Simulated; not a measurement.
# Molecular dynamics, with input and output: C₂H₄FGa

C₂H₄FGa, SMILES C=[C](F)[GaH2], computed with RKS PBE/6-31G*.

The geometry comes from this level: PBE0-D4/def2-TZVP. Figures and captions count atoms from 1; the log counts them from 0 in places.

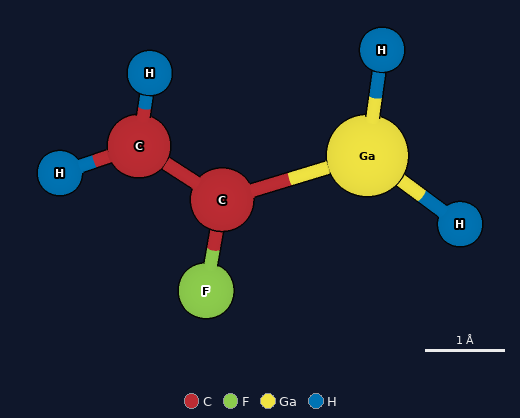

**Figure 1.** The input geometry (ball-and-stick view, seen at a tilt). Sticks mark near contacts.

Input file
```yaml
crystal:
  periodic: [false, false, false]
  atoms:
    - {symbol: C, position_ang: [1.044554, 0.794106, 0.556938]}
    - {symbol: C, position_ang: [0.050901, 0.547174, -0.289316]}
    - {symbol: F, position_ang: [-0.263374, 1.501134, -1.198255]}
    - {symbol: Ga, position_ang: [-0.997812, -1.115878, -0.309752]}
    - {symbol: H, position_ang: [1.314311, 0.047488, 1.292515]}
    - {symbol: H, position_ang: [1.600311, 1.726637, 0.536167]}
    - {symbol: H, position_ang: [-2.149426, -1.311885, -1.347030]}
    - {symbol: H, position_ang: [-0.599465, -2.188785, 0.758744]}
basis:
  gaussian: {orbitals: "6-31G*"}
hamiltonian: {xc: {name: PBE}}
md: {timestep: 0.5 fs, n_steps: 30, ensemble: nvt_nose_hoover, temperature: 700, initial_velocities: maxwell_boltzmann, seed: 287}
```

Run as:
```bash
dft run in.yaml --threads 2 --pin off --events-out ev --progress --plain --max-ram 4352MiB
```

Log
```
Functional definition: PBE
  name "PBE"
  cite "Perdew, Burke & Ernzerhof, Phys. Rev. Lett. 77, 3865 (1996) doi:10.1103/PhysRevLett.77.3865"
  parent pbe
  parameter kappa = 0.804
  parameter beta = 0.06672455060314922
  exchange = pbe_x(kappa = kappa, mu = beta*pi^2/3)
  correlation = pbe_c(beta = beta)
1026 factors; their error is unknown
mean field evaluation 1: about -57205.6929 eV, gradient 5.3e1 eV
mean field evaluation 2: about -57178.5364 eV, gradient 1.0e2 eV
mean field evaluation 4: about -57211.4954 eV, gradient 7.6e0 eV
mean field evaluation 8: about -57211.6148 eV, gradient 7.9e-2 eV
mean field evaluation 16: about -57211.5653 eV, gradient 7.4e-5 eV
mean field -57211.56527753 eV, -2102.4862445573 hartree, gradient 7.4e-5 eV, S^2 0.000000; 0 other end points of the search recorded, 0 dependent functions left out
the calculation of the forces begins
reference -57211.56532449 eV, -2102.4862462830 hartree; 28, 28 occupied and 60, 60 virtual orbitals, 1026 factors
md step     0: t =     0.00 fs  T =   700.0 K  F+E_penalty+E_count = -57211.56527753 eV  E_kin = 0.542892 eV  conserved = -57211.02238553 eV  (27 SCF iters)
these checks for a lower state are left out or cut short: starts, cluster_reference, orbital_swaps, neighbouring_geometries, increment
1026 factors; their error is unknown
mean field -57211.55302407 eV, -2102.4857942510 hartree, gradient 7.3e-6 eV, S^2 0.000000; 0 other end points of the search recorded, 0 dependent functions left out
the calculation of the forces begins
reference -57211.55307108 eV, -2102.4857959788 hartree; 28, 28 occupied and 60, 60 virtual orbitals, 1026 factors
md step     1: t =     0.50 fs  T =   684.5 K  F+E_penalty+E_count = -57211.55302407 eV  E_kin = 0.530843 eV  conserved = -57211.02218078 eV  (32 SCF iters)
[... from here on the SCF iterations and repeated set-up lines of each step are left out, up to the last step ...]
md step     2: t =     1.00 fs  T =   638.0 K  F+E_penalty+E_count = -57211.51631849 eV  E_kin = 0.494818 eV  conserved = -57211.02150097 eV  (32 SCF iters)
md step     3: t =     1.50 fs  T =   574.1 K  F+E_penalty+E_count = -57211.46588931 eV  E_kin = 0.445282 eV  conserved = -57211.02061070 eV  (32 SCF iters)
md step     4: t =     2.00 fs  T =   510.0 K  F+E_penalty+E_count = -57211.41548070 eV  E_kin = 0.395569 eV  conserved = -57211.01992119 eV  (33 SCF iters)
md step     5: t =     2.50 fs  T =   459.0 K  F+E_penalty+E_count = -57211.37571470 eV  E_kin = 0.356013 eV  conserved = -57211.01972189 eV  (33 SCF iters)
md step     6: t =     3.00 fs  T =   425.3 K  F+E_penalty+E_count = -57211.34978598 eV  E_kin = 0.329840 eV  conserved = -57211.01998206 eV  (33 SCF iters)
md step     7: t =     3.50 fs  T =   404.2 K  F+E_penalty+E_count = -57211.33382353 eV  E_kin = 0.313461 eV  conserved = -57211.02041920 eV  (33 SCF iters)
md step     8: t =     4.00 fs  T =   387.2 K  F+E_penalty+E_count = -57211.32099285 eV  E_kin = 0.300331 eV  conserved = -57211.02074535 eV  (32 SCF iters)
md step     9: t =     4.50 fs  T =   367.7 K  F+E_penalty+E_count = -57211.30586514 eV  E_kin = 0.285145 eV  conserved = -57211.02083574 eV  (33 SCF iters)
md step    10: t =     5.00 fs  T =   342.9 K  F+E_penalty+E_count = -57211.28651414 eV  E_kin = 0.265944 eV  conserved = -57211.02072165 eV  (33 SCF iters)
md step    11: t =     5.50 fs  T =   314.6 K  F+E_penalty+E_count = -57211.26426166 eV  E_kin = 0.243956 eV  conserved = -57211.02049757 eV  (32 SCF iters)
md step    12: t =     6.00 fs  T =   286.7 K  F+E_penalty+E_count = -57211.24235829 eV  E_kin = 0.222351 eV  conserved = -57211.02024284 eV  (32 SCF iters)
md step    13: t =     6.50 fs  T =   264.4 K  F+E_penalty+E_count = -57211.22474406 eV  E_kin = 0.205023 eV  conserved = -57211.02000252 eV  (32 SCF iters)
md step    14: t =     7.00 fs  T =   252.4 K  F+E_penalty+E_count = -57211.21525228 eV  E_kin = 0.195778 eV  conserved = -57211.01980506 eV  (32 SCF iters)
md step    15: t =     7.50 fs  T =   255.0 K  F+E_penalty+E_count = -57211.21703963 eV  E_kin = 0.197734 eV  conserved = -57211.01969110 eV  (32 SCF iters)
md step    16: t =     8.00 fs  T =   274.1 K  F+E_penalty+E_count = -57211.23186795 eV  E_kin = 0.212593 eV  conserved = -57211.01972323 eV  (30 SCF iters)
md step    17: t =     8.50 fs  T =   309.1 K  F+E_penalty+E_count = -57211.25912435 eV  E_kin = 0.239687 eV  conserved = -57211.01996291 eV  (32 SCF iters)
md step    18: t =     9.00 fs  T =   354.8 K  F+E_penalty+E_count = -57211.29493862 eV  E_kin = 0.275138 eV  conserved = -57211.02042168 eV  (32 SCF iters)
md step    19: t =     9.50 fs  T =   402.1 K  F+E_penalty+E_count = -57211.33211629 eV  E_kin = 0.311835 eV  conserved = -57211.02101705 eV  (32 SCF iters)
md step    20: t =    10.00 fs  T =   439.4 K  F+E_penalty+E_count = -57211.36151607 eV  E_kin = 0.340819 eV  conserved = -57211.02156845 eV  (32 SCF iters)
md step    21: t =    10.50 fs  T =   456.5 K  F+E_penalty+E_count = -57211.37488315 eV  E_kin = 0.354057 eV  conserved = -57211.02184835 eV  (32 SCF iters)
md step    22: t =    11.00 fs  T =   448.4 K  F+E_penalty+E_count = -57211.36827319 eV  E_kin = 0.347759 eV  conserved = -57211.02169499 eV  (32 SCF iters)
md step    23: t =    11.50 fs  T =   418.5 K  F+E_penalty+E_count = -57211.34439157 eV  E_kin = 0.324597 eV  conserved = -57211.02113314 eV  (33 SCF iters)
md step    24: t =    12.00 fs  T =   378.0 K  F+E_penalty+E_count = -57211.31205950 eV  E_kin = 0.293125 eV  conserved = -57211.02042427 eV  (32 SCF iters)
md step    25: t =    12.50 fs  T =   340.3 K  F+E_penalty+E_count = -57211.28220906 eV  E_kin = 0.263901 eV  conserved = -57211.01994140 eV  (32 SCF iters)
md step    26: t =    13.00 fs  T =   314.9 K  F+E_penalty+E_count = -57211.26233232 eV  E_kin = 0.244190 eV  conserved = -57211.01991199 eV  (33 SCF iters)
md step    27: t =    13.50 fs  T =   302.7 K  F+E_penalty+E_count = -57211.25310875 eV  E_kin = 0.234764 eV  conserved = -57211.02025068 eV  (32 SCF iters)
md step    28: t =    14.00 fs  T =   297.8 K  F+E_penalty+E_count = -57211.24956413 eV  E_kin = 0.230948 eV  conserved = -57211.02066053 eV  (32 SCF iters)
md step    29: t =    14.50 fs  T =   292.3 K  F+E_penalty+E_count = -57211.24537934 eV  E_kin = 0.226685 eV  conserved = -57211.02088171 eV  (32 SCF iters)
these checks for a lower state are left out or cut short: starts, cluster_reference, orbital_swaps, neighbouring_geometries, increment
1026 factors; their error is unknown
mean field -57211.23683367 eV, -2102.4741744682 hartree, gradient 2.7e-5 eV, S^2 0.000000; 0 other end points of the search recorded, 0 dependent functions left out
the calculation of the forces begins
reference -57211.23688089 eV, -2102.4741762036 hartree; 28, 28 occupied and 60, 60 virtual orbitals, 1026 factors
1026 factors; their error is unknown
mean field evaluation 256: about -57211.2392 eV, gradient 5.0e0 eV
mean field -57211.23683367 eV, -2102.4741744682 hartree, gradient 2.9e-5 eV, S^2 0.000000; 1 other end points of the search recorded, 0 dependent functions left out
the calculation of the forces begins
reference -57211.23688089 eV, -2102.4741762036 hartree; 28, 28 occupied and 60, 60 virtual orbitals, 1026 factors
md step    30: t =    15.00 fs  T =   281.5 K  F+E_penalty+E_count = -57211.23683367 eV  E_kin = 0.218327 eV  conserved = -57211.02083958 eV  (29 SCF iters)
```

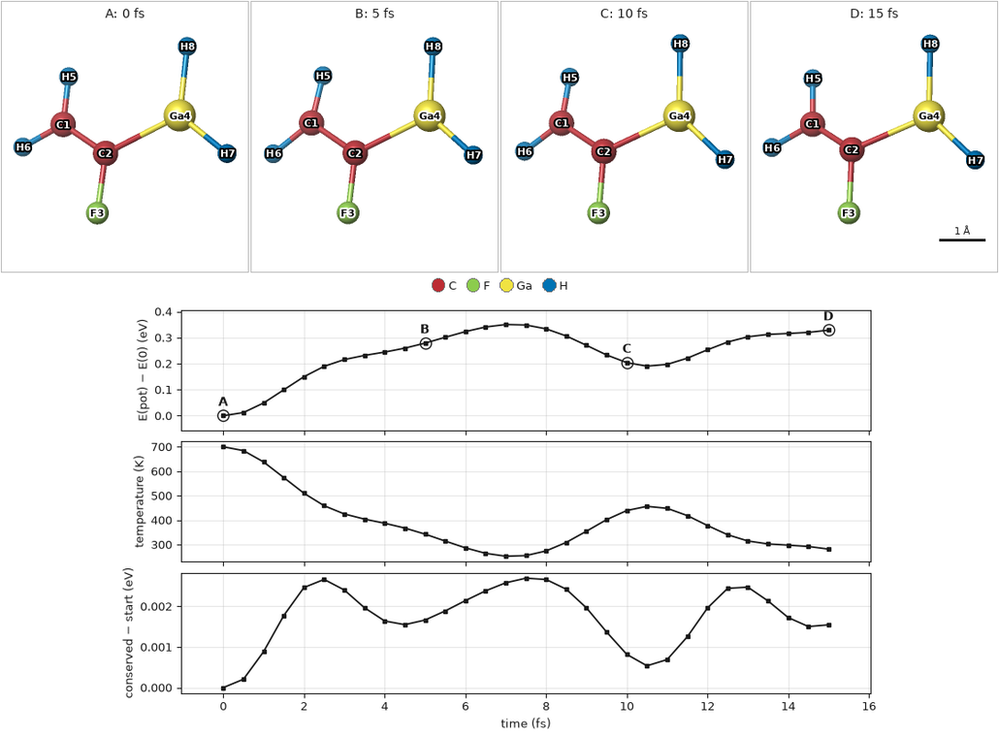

**Figure 2.** Frames of the molecular dynamics (ball-and-stick, seen at a tilt) above the curves, on which the letters mark them. The trajectory kept here has 31 frames over 15 fs. The temperature starts at 700 K, ranges from 252 to 700 K and averages 348 K over the second half. The potential energy ends 0.328 eV above its first value. The conserved quantity stays within 0.0027 eV. After an unweighted best fit of the last frame on the first, the root-mean-square displacement is 0.13 Å, and H5 has moved furthest (0.23 Å).

```
Total energy: -57211.23688089 eV, -2102.4741762036 hartree
Atom 0 at     1.066509     0.782041     0.550955 Å, force     3.654184     1.785435     1.710488 eV/Å
Atom 1 at     0.007952     0.563053    -0.170848 Å, force    -1.758891    -0.230313    -2.814340 eV/Å
Atom 2 at    -0.283734     1.458559    -1.222538 Å, force     0.073992    -0.238917     1.052284 eV/Å
Atom 3 at    -0.992198    -1.108750    -0.322366 Å, force    -0.719025    -0.073970     0.394436 eV/Å
Atom 4 at     1.571527     0.115507     1.255520 Å, force    -0.817973    -0.526249     0.172674 eV/Å
Atom 5 at     1.714152     1.709480     0.495383 Å, force    -0.876202    -0.510982    -0.437526 eV/Å
Atom 6 at    -2.148936    -1.211214    -1.449124 Å, force     0.487627    -0.134168     0.311236 eV/Å
Atom 7 at    -0.725443    -2.076338     0.928452 Å, force    -0.043712    -0.070836    -0.389252 eV/Å
Dipole moment:     0.198112    -0.142303     0.154722 e Å
```

Trajectory as extended XYZ (Å, eV, eV/Å), 12 of the 31 frames kept, from step=0 to step=30
```
8
Properties=species:S:1:pos:R:3:forces:R:3 step=0 time_fs=0.0 energy=-57211.56528 temperature=700.0
C     1.0446    0.7941    0.5569    0.5513   0.0337   0.5328
C     0.0509    0.5472   -0.2893   -0.6688  -0.3889  -0.4287
F    -0.2634    1.5011   -1.1983   -0.1803   0.3798  -0.4186
Ga   -0.9978   -1.1159   -0.3098    0.0575   0.0526   0.0240
H     1.3143    0.0475    1.2925    0.1369  -0.2275   0.2791
H     1.6003    1.7266    0.5362    0.2029   0.3101   0.0116
H    -2.1494   -1.3119   -1.3470   -0.1418  -0.0203  -0.1297
H    -0.5995   -2.1888    0.7587    0.0423  -0.1396   0.1295
8
Properties=species:S:1:pos:R:3:forces:R:3 step=3 time_fs=1.5 energy=-57211.46589 temperature=574.1
C     1.0597    0.7903    0.5714   -0.9237   1.9533  -2.0616
C     0.0331    0.5499   -0.2846    0.6291  -0.3023   0.5465
F    -0.2642    1.4943   -1.2002   -0.2377   0.5367  -0.4173
Ga   -0.9971   -1.1153   -0.3115    0.2314   0.2505   0.2233
H     1.3219    0.0385    1.2385    0.7403  -1.2841   1.5689
H     1.5840    1.7734    0.4883   -0.0652  -0.7114   0.3294
H    -2.1256   -1.2846   -1.3299   -0.4902  -0.1177  -0.4639
H    -0.6182   -2.1536    0.7722    0.1162  -0.3251   0.2747
8
Properties=species:S:1:pos:R:3:forces:R:3 step=5 time_fs=2.5 energy=-57211.37572 temperature=459.0
C     1.0691    0.7894    0.5793   -1.5999   2.3502  -2.8836
C     0.0217    0.5514   -0.2811    1.3369  -0.2641   1.0441
F    -0.2649    1.4901   -1.2017   -0.2712   0.6215  -0.4095
Ga   -0.9966   -1.1148   -0.3126    0.3006   0.3149   0.3437
H     1.3349    0.0189    1.2193    0.8532  -1.2850   1.6770
H     1.5728    1.7976    0.4599   -0.1097  -1.1712   0.5301
H    -2.1150   -1.2676   -1.3236   -0.6537  -0.1672  -0.6252
H    -0.6293   -2.1338    0.7843    0.1438  -0.3990   0.3233
8
Properties=species:S:1:pos:R:3:forces:R:3 step=8 time_fs=4.0 energy=-57211.32099 temperature=387.2
C     1.0807    0.7914    0.5868   -2.0076   1.1209  -2.6081
C     0.0068    0.5533   -0.2741    2.0867  -0.2256   1.5005
F    -0.2662    1.4844   -1.2045   -0.3024   0.6939  -0.3636
Ga   -0.9957   -1.1141   -0.3142    0.2543   0.2890   0.4500
H     1.3689   -0.0307    1.2182    0.4648   0.0461   0.6985
H     1.5543    1.8125    0.4271    0.0563  -1.3014   0.7147
H    -2.1111   -1.2453   -1.3254   -0.6940  -0.2094  -0.6811
H    -0.6435   -2.1112    0.8082    0.1420  -0.4135   0.2892
8
Properties=species:S:1:pos:R:3:forces:R:3 step=11 time_fs=5.5 energy=-57211.26426 temperature=314.6
C     1.0887    0.7954    0.5897   -2.1557  -0.7995  -1.8185
C    -0.0045    0.5548   -0.2644    2.4806  -0.1750   1.6183
F    -0.2679    1.4794   -1.2076   -0.3007   0.6772  -0.2472
Ga   -0.9948   -1.1133   -0.3157    0.0136   0.1444   0.4466
H     1.4126   -0.0792    1.2323   -0.0950   1.4669  -0.3427
H     1.5373    1.8005    0.4095    0.4351  -0.7684   0.7082
H    -2.1216   -1.2274   -1.3415   -0.4734  -0.2182  -0.4974
H    -0.6547   -2.0974    0.8381    0.0954  -0.3274   0.1327
8
Properties=species:S:1:pos:R:3:forces:R:3 step=14 time_fs=7.0 energy=-57211.21525 temperature=252.4
C     1.0928    0.7980    0.5893   -2.2985  -2.2499  -1.2274
C    -0.0113    0.5560   -0.2519    2.5537  -0.0831   1.4221
F    -0.2699    1.4752   -1.2110   -0.2666   0.5667  -0.0477
Ga   -0.9938   -1.1124   -0.3170   -0.3263  -0.0459   0.3793
H     1.4546   -0.0976    1.2400   -0.4693   2.0399  -0.7925
H     1.5299    1.7726    0.4068    0.8853   0.1725   0.5324
H    -2.1421   -1.2142   -1.3681   -0.1066  -0.2087  -0.1761
H    -0.6639   -2.0905    0.8707    0.0284  -0.1915  -0.0900
8
Properties=species:S:1:pos:R:3:forces:R:3 step=16 time_fs=8.0 energy=-57211.23187 temperature=274.1
C     1.0932    0.7976    0.5877   -2.2804  -2.5970  -1.0129
C    -0.0132    0.5567   -0.2420    2.4306  -0.0032   1.1301
F    -0.2714    1.4728   -1.2133   -0.2292   0.4514   0.1247
Ga   -0.9933   -1.1118   -0.3178   -0.5440  -0.1610   0.3316
H     1.4775   -0.0862    1.2362   -0.5764   1.9253  -0.7653
H     1.5349    1.7547    0.4116    1.0714   0.6841   0.3860
H    -2.1576   -1.2079   -1.3884    0.1430  -0.1985   0.0453
H    -0.6696   -2.0884    0.8917   -0.0149  -0.1011  -0.2396
8
Properties=species:S:1:pos:R:3:forces:R:3 step=19 time_fs=9.5 energy=-57211.33212 temperature=402.1
C     1.0905    0.7933    0.5838   -1.8602  -1.6089  -1.0846
C    -0.0126    0.5577   -0.2257    1.9824   0.1069   0.4794
F    -0.2738    1.4696   -1.2166   -0.1573   0.2458   0.4162
Ga   -0.9925   -1.1110   -0.3189   -0.7938  -0.2801   0.2833
H     1.5018   -0.0363    1.2179   -0.4553   1.0097  -0.2194
H     1.5613    1.7402    0.4255    0.9013   0.7038   0.2317
H    -2.1776   -1.2020   -1.4175    0.4480  -0.1819   0.3171
H    -0.6785   -2.0869    0.9185   -0.0650   0.0047  -0.4238
8
Properties=species:S:1:pos:R:3:forces:R:3 step=22 time_fs=11.0 energy=-57211.36827 temperature=448.4
C     1.0845    0.7863    0.5779   -1.0463   0.8533  -1.5414
C    -0.0084    0.5590   -0.2086    1.2134   0.1474  -0.3750
F    -0.2765    1.4666   -1.2195   -0.0761   0.0418   0.7013
Ga   -0.9921   -1.1103   -0.3200   -0.9252  -0.3183   0.2697
H     1.5169    0.0341    1.1958    0.0580  -0.6135   0.8824
H     1.6063    1.7397    0.4445    0.2355  -0.0033   0.1151
H    -2.1882   -1.2000   -1.4400    0.6319  -0.1655   0.4797
H    -0.6888   -2.0854    0.9364   -0.0912   0.0580  -0.5317
8
Properties=species:S:1:pos:R:3:forces:R:3 step=25 time_fs=12.5 energy=-57211.28221 temperature=340.3
C     1.0766    0.7808    0.5692    0.2392   2.7646  -1.4237
C    -0.0021    0.5605   -0.1921    0.1490   0.0756  -1.3556
F    -0.2792    1.4637   -1.2215   -0.0017  -0.1191   0.9211
Ga   -0.9919   -1.1096   -0.3210   -0.9382  -0.2771   0.2880
H     1.5331    0.0921    1.1923    0.4263  -1.7350   1.6703
H     1.6563    1.7392    0.4658   -0.4681  -0.6119  -0.0707
H    -2.1853   -1.2015   -1.4523    0.6859  -0.1505   0.5214
H    -0.7010   -2.0827    0.9429   -0.0923   0.0536  -0.5509
8
Properties=species:S:1:pos:R:3:forces:R:3 step=27 time_fs=13.5 energy=-57211.25311 temperature=302.7
C     1.0715    0.7797    0.5620    1.5892   2.8487  -0.4429
C     0.0024    0.5615   -0.1823   -0.6627  -0.0327  -2.0153
F    -0.2810    1.4617   -1.2223    0.0363  -0.1898   1.0095
Ga   -0.9919   -1.1093   -0.3216   -0.8851  -0.2120   0.3180
H     1.5484    0.1116    1.2087    0.1252  -1.5511   1.3894
H     1.6851    1.7325    0.4794   -0.7727  -0.7409  -0.2248
H    -2.1753   -1.2044   -1.4543    0.6497  -0.1421   0.4800
H    -0.7102   -2.0802    0.9407   -0.0800   0.0198  -0.5140
8
Properties=species:S:1:pos:R:3:forces:R:3 step=30 time_fs=15.0 energy=-57211.23683 temperature=281.5
C     1.0665    0.7820    0.5510    3.6542   1.7854   1.7105
C     0.0080    0.5631   -0.1708   -1.7589  -0.2303  -2.8143
F    -0.2837    1.4586   -1.2225    0.0740  -0.2389   1.0523
Ga   -0.9922   -1.1087   -0.3224   -0.7190  -0.0740   0.3944
H     1.5715    0.1155    1.2555   -0.8180  -0.5262   0.1727
H     1.7142    1.7095    0.4954   -0.8762  -0.5110  -0.4375
H    -2.1489   -1.2112   -1.4491    0.4876  -0.1342   0.3112
H    -0.7254   -2.0763    0.9285   -0.0437  -0.0708  -0.3893
```

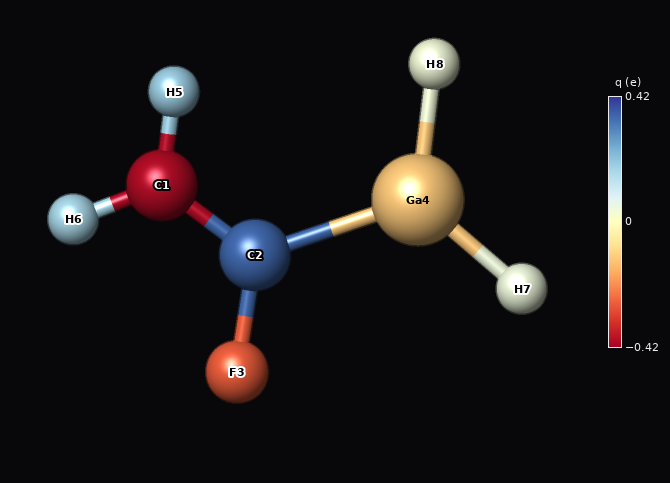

**Figure 3.** Mulliken charges, as the colour of each atom (ball-and-stick view, seen on its broad side; atoms are numbered from 1 in the order of the input). By element: C −0.40 to +0.35, F −0.27, Ga −0.12 and H +0.04 to +0.19 e.

Summary

```csv
quantity,value
outcome,finished
mean temperature over the second half,348 K
trajectory,"30 steps, 15 fs"
ensemble,nvt_nose_hoover
temperature in the input,700 K
time step,0.5 fs
potential energy (last step),−57211.2369 eV
SCF solution under orbital rotations (last step),stable
largest force (length of the vector) (last step),4.412 eV/Å
dipole moment (last step),1.39 D
hardware,"2 threads of Arm Neoverse V2, 23 GiB of memory available, shared host"
wall time,38 s (CPU time 73 s)
peak memory,0.39 GiB
```

Remarks

So short a trajectory is not equilibrated. The mean temperature stays far from the 700 K of the thermostat over the second half: the run isn't equilibrated.
